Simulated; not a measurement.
# Al_i (6-fold void) in AlGaN2 (P3m1), charge +2, part 2 of 2

One charge state (+2) of a self-interstitial in AlGaN2 (P3m1), run in a cell of 72 host atoms with 1 Al put in.

Plane-wave PAW DFT, PBEsol; relaxation and single points of a defect supercell at fixed charge in a uniform background.

So far: The starting structure; Geometry, PBEsol.

### 3. Single point on the relaxed structure

Level of this step: plane-wave PAW DFT, PBEsol; single point of a charged defect supercell on the structure relaxed with PBEsol.

Defect states can disperse in a cell of this size, so the energy is taken again at a 2×2×2 shifted mesh, on the relaxed structure. This run also reports how far each state near the gap is spread, and the spin density at the nuclei.

The sampling is now a 2×2×2 shifted mesh.

Input file qp2_M1.point/input.yaml:

```yaml
crystal:
  checkpoint: "../qp2_M1.relax.run"
  host: checkpoint
total_charge: 2
basis:
  ecutwfc: 420
  xc_grid: 2
hamiltonian:
  xc: pbesol
kpoints:
  mp_grid: { grid: [2, 2, 2], shift: [0.5, 0.5, 0.5] }
magnetization:
  spin_polarized: true
  initial_magnetization: 1
  spin_locking: { lock_magnetization: hard }
scf:
  occupations: { method: fermi_dirac, width: 0.01 }
  max_iter: 60
output:
  forces: true
  eigenvalues: true
  charged_corrections:
    epsilon: [5.11, 5.11, 5.28]
    static_epsilon: [9.11, 9.11, 10.27]
    defect_position: [0.111111, 0.222222, 0.152244]
  eigenstates: { localisation: true }
  populations: true
  efg: {}
checkpoint:
  read: "../qp2_M1.relax.run"
  write: "../qp2_M1.point.run"
  compress: false
  write_wavefunctions: false
  write_every: 100000
```

The run is started by

```console
> dft run input.yaml --threads 4 --pin off --max-ram 7536MiB --backend cpu --events-out ev --progress --plain --runs-dir out
```

Numbers of over 12 decimals in the logs are rounded to 6 here.

Log:

```text
[...]
crystal.checkpoint: the structure is that of <dir>, a `relax` run, at its step 8: its result, under pbesol at a charge of 2 e; 73 atoms read, 0 with a starting moment; crystal.structure_sha256 for this input is
[...]
Crystal: 73 atoms, lattice volume = 786.622 Å³
Basis set: ecut = 420 eV, 15335 PW (Γ), exchange–correlation on 128×128×144 points (8 copies of the dense FFT grid, shifted against one another)
Bands: 308, of which v1, the nominal top of the filled ones, is band 235 counted from 1 (234 counted from 0)
Symmetry: 1 space group operations
[...]
k-points: 4 of 8 (time reversal used)
[...]
Starting moments: Σ|m| = 1 μB on 73 of 73 sites; this step starts from the density that it was given
[...]
iter 1 solved again at ethr=7.05e-6 eV; its pass at ethr=3.10e-3 eV (dr2=3.30e-2 eV) is discarded
[...]
SCF iter   8: F=-91057.871964 eV  HF=-91057.871964 eV  |F-HF|=2.23e-9  |Δ(HF+E_count)|=   8.70e-9  Δρ=6.27e-7 (↑6.27e-7 ↓6.22e-7)  dr2=9.42e-9  dr2_m=1.43e-10  M=1.000 μB ∫|m|=1.079 μB  ethr=2.13e-11  ⟨swp⟩=6.4  Hψ=8058  notcnv=0
SCF 1 converged in 8 iterations: F = -91057.871964 eV  dr2 = 9.42e-9
[...]
SCF converged after 8 iterations
Stability checked in part: among states of this total moment the steps that led to this state did not find it unstable. No probe was made; neither looks for a lower state of another moment (fixed_total_moment; see scf.lower_state_search)
Magnetization: 1.0000 μB (235.0000 up, 234.0000 down)
Absolute magnetization: 1.0830 μB (∫|ρ↑−ρ↓|, with the PAW one-centre terms)
[...]
Per-site moments (μB) at R_I (Å): [(0.00185463, 0.776435), (0.0061851, 0.768089), (0.036386, 0.774424), [... 70 left out ...]
Free energy (F): -91057.871964 eV
[...]
Internal energy: -91057.871964 eV  (E = F + TS)
E sigma→0 (E₀):  -91057.871964 eV
Fermi energy:    11.506609 (↑ 11.814015, ↓ 10.125285) eV
[...]
--- Forces (eV/Å), atoms counted from 1 ---
  atom   1  Al     0.02517559    -0.02194775     0.02525099
  atom   2  Ga     0.03900359    -0.02232953     0.01667842
  atom   3  N     -0.10037820     0.04913074    -0.00399581
  atom   4  N      0.00577724     0.06531173    -0.03857998
  [... 5 atoms left out ...]
  atom  10  Ga     0.01880087     0.06680077     0.03612250
  atom  11  N     -0.01716779    -0.06690028     0.03353862
  atom  12  N      0.05516277    -0.01797128    -0.02743852
  [... 23 atoms left out ...]
  atom  36  N     -0.05456928    -0.04159889    -0.04175204
  [... 13 atoms left out ...]
  atom  50  Ga    -0.03830411    -0.05371413     0.02972431
  atom  51  N      0.03973887     0.05045389     0.04903785
  [... 21 atoms left out ...]
  atom  73  Al     0.00904412     0.00028445    -0.02544107
  max |Σ_I F_I| component: 1.07e-4 eV/Å
--- PAW observables at the nuclei: V_zz in 10²¹ V/m², potentials from the cell's mean, atoms counted from 1 ---
  [... 2 lines on atoms farther from the defect left out ...]
  atom   2  Ga V_zz =   +15.307052   η = 0.4328   by run symmetry: allowed
            electrostatic potential = -4133.284226 V   contact ρ = 187033.966471 e/Å³   contact ρ_s (e/Å³): all electrons +0.178002, valence +0.177809
  atom   3  N  V_zz =    -0.383435   η = 0.7508   by run symmetry: allowed
[...]
atom   4  N  V_zz =    -1.951326   η = 0.7962   by run symmetry: allowed
[...]
atom  10  Ga V_zz =   +15.191547   η = 0.4327   by run symmetry: allowed
[...]
atom  11  N  V_zz =    -0.407830   η = 0.6556   by run symmetry: allowed
[...]
atom  12  N  V_zz =    -1.952264   η = 0.7841   by run symmetry: allowed
[...]
atom  36  N  V_zz =    -1.951314   η = 0.7903   by run symmetry: allowed
[...]
atom  50  Ga V_zz =   +15.326870   η = 0.4274   by run symmetry: allowed
[...]
atom  51  N  V_zz =    -0.391759   η = 0.6079   by run symmetry: allowed
[...]
atom  73  Al V_zz =    -0.711206   η = 0.0697   by run symmetry: allowed
[...]
F Makov-Payne    = n/a  (the rows are of the electrons' constant alone; dft place-levels tells what screens the charge)
[...]
--- Band table (eV; the first three rows and the last of 8) ---
[...]
[... further k-points left out ...]
--- Löwdin populations: 73 sites ---
  site symbol       q [e]    m [muB]
     0     Al      1.8794     0.0049
     1     Ga     12.2789     0.0221
     2      N      5.8997     0.0463
     3      N      5.7626     0.1006
  [... 5 atoms left out ...]
     9     Ga     12.2789     0.0222
    10      N      5.9005     0.0474
    11      N      5.7628     0.1020
  [... 23 atoms left out ...]
    35      N      5.7626     0.0998
  [... 13 atoms left out ...]
    49     Ga     12.2791     0.0227
    50      N      5.9012     0.0480
  [... 21 atoms left out ...]
    72     Al      2.1535     0.3076
  spilling = 0.004054 (of n_electrons = 469.000000)
```

It took 2.9 min on 4 threads of Arm Neoverse V1, shared host; peak memory 4.9 GiB; 11 min of CPU time.

Under PBEsol at a 2×2×2 shifted mesh the largest force component on this structure is 0.10 eV/Å, so it isn't at rest in these settings.

States next to the filling edge at the first k-point, on the run's own zero (eigenstates.tsv). The participation number counts the atoms that a state is spread over, of 73; bands count from 0.

```tsv
spin	band	energy (eV)	occupation	participation	largest share on	share
down	228	8.008	1.00	39.3	N16	0.05
down	229	8.074	1.00	28.9	N20	0.08
down	230	8.117	1.00	41.1	N8	0.05
down	231	8.148	1.00	38.0	N32	0.06
down	232	8.259	1.00	38.6	N24	0.05
down	233	8.367	1.00	35.0	N72	0.06
down	234	11.943	0.00	11.5	Al73	0.22
down	235	12.754	0.00	46.0	Ga50	0.05
down	236	12.940	0.00	59.0	Al73	0.03
down	237	13.003	0.00	43.5	Ga2	0.06
down	238	13.290	0.00	41.5	Ga50	0.07
up	229	8.053	1.00	27.6	N68	0.08
up	230	8.097	1.00	40.7	N8	0.05
up	231	8.132	1.00	37.6	N32	0.06
up	232	8.247	1.00	37.7	N24	0.06
up	233	8.354	1.00	33.2	N72	0.06
up	234	11.290	1.00	9.1	Al73	0.26
up	235	12.669	0.00	41.5	Ga50	0.06
up	236	12.884	0.00	57.2	Al73	0.04
up	237	12.918	0.00	42.5	Ga2	0.06
up	238	13.234	0.00	43.4	Ga50	0.07
up	239	13.368	0.00	49.2	Ga10	0.06
```

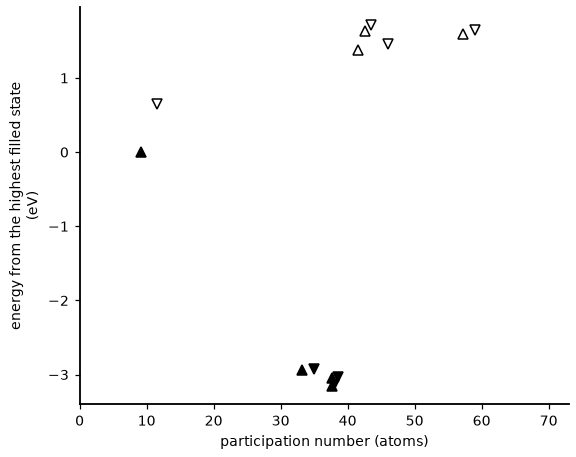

States next to the filling edge at the first k-point: energy against spread. Filled marks are occupied, open marks empty; triangles up and down are the spins.

Under PBEsol at the first k-point of a 2×2×2 shifted mesh, the highest filled state is spin up, spread over 9 of 73 atoms, and the lowest empty one, 0.65 eV above it, is spin down, spread over 12 of 73 atoms.

Löwdin populations of the atoms near the centre, and their excess over far atoms of the same element, which can also hold differences between inequivalent host sites (the log counts sites from 0):

```tsv
atom	distance from the centre (Å)	electrons	excess
Al73	0.31	2.154	0.268
N3	2.02	5.900	0.051
N51	2.02	5.901	0.053
N11	2.02	5.901	0.052
Ga50	2.24	12.279	0.033
Ga2	2.24	12.279	0.032
Ga10	2.25	12.279	0.032
N4	2.55	5.763	-0.086
```

The largest moments in the atoms' spheres: N12 0.08, N4 0.08, N36 0.08, Al73 0.07, N51 0.04, N11 0.04 μB.

Isotropic hyperfine couplings from the contact spin densities (Fermi contact term with core polarisation, no dipolar part), the largest:

```tsv
atom	isotope	distance from the centre (Å)	contact spin density (e/Å³)	A (MHz)
Al73	27Al	0.31	5.19	896.1
N12	14N	2.56	0.936	44.8
N4	14N	2.55	0.935	44.8
N36	14N	2.56	0.928	44.5
Ga50	69Ga	2.24	0.181	28.8
Ga2	69Ga	2.24	0.178	28.4
N51	14N	2.02	0.564	27.0
N11	14N	2.02	0.562	26.9
Ga10	69Ga	2.25	0.167	26.6
N3	14N	2.02	0.549	26.3
```

From the caveats of place-levels on the PBEsol run of this state at a 2×2×2 shifted mesh, each cut to its opening words:

- charge +2 (1 μB): it parts from the run at its places by a charge that spreads by about 2.2 Å along one vector (1.4 Å or more is wide), by its potential at epsilon [5.11, 5.11, [...]
- charge +2 (1 μB): its displacements don't fall off away from the defect: farther atoms stand 0.038 Å off the host's places

### 4. What came out

```yaml
charge: +2
total_moment: 1.00 μB, locked in the input
energy_gained_in_the_first_finished_relaxation_of_this_state_as_set_up: 5.36 eV, from the start as set up
largest_displacement_from_the_places_given_at_the_start: 0.31 Å
neighbours_of_al73: N 1.88, N 1.88, N 1.88, Ga 2.43, Ga 2.43, Ga 2.43, Al 2.45, Al 2.45, Al 2.45 Å
highest_filled_state_at_the_first_k_point: spin up, spread over 9 of 73 atoms
lowest_empty_state_at_the_first_k_point: 0.65 eV above it, spin down, spread over 12 of 73 atoms
largest_contact_hyperfine_coupling: 896 MHz (27Al, Al73)
```

**Reading.** At charge +2 the cell relaxes by 5.36 eV from its start (a figure that depends in part on that start) in its first finished relaxation; after the last one (PBEsol) atoms stand up to 0.31 Å from the places given at the start; at the first k-point the highest filled state is spread over 9 of 73 atoms and the lowest empty one lies 0.65 eV above it. place-levels (PBEsol) holds charge +2 at 1 μB, and puts (+3/+2) at 2.05 eV (no change of the lowest state) and (+2/+1) at 2.04 eV (no change of the lowest state) above the valence top, with a gap of 2.82 eV. The energy fell by 5.362 eV from the randomly displaced start; against the sites as typed, Al73 ends farthest off, by 0.31 Å, once the mean shift is taken out. Against a neutral run at the same places, place-levels reads the difference in charge as wide (2.22 Å where it is widest against the cell, wide from 1.42 Å); the carrier so read can be that of either run. Limits: PBEsol makes the gap too small and tends to spread out bound carriers; force components of up to 0.10 eV/Å remain in a run at the final settings.

[Logs are printed without paths, hosts, clocks, repeated set-up lines and the standing remarks that a program may print on its own settings, such as how far it seeks lower states.]

[Hosts, paths, dates, database ids (printed as entryN), source tags and the programs' standing remarks are cut or masked in the printed files.]

[A defect's name tells the site on which it was built; relaxed atoms can leave that site.]

[For some hosts the program warned that the k-mesh of the response run may be too coarse for force constants and the static dielectric constant; such warnings are not shown here.]
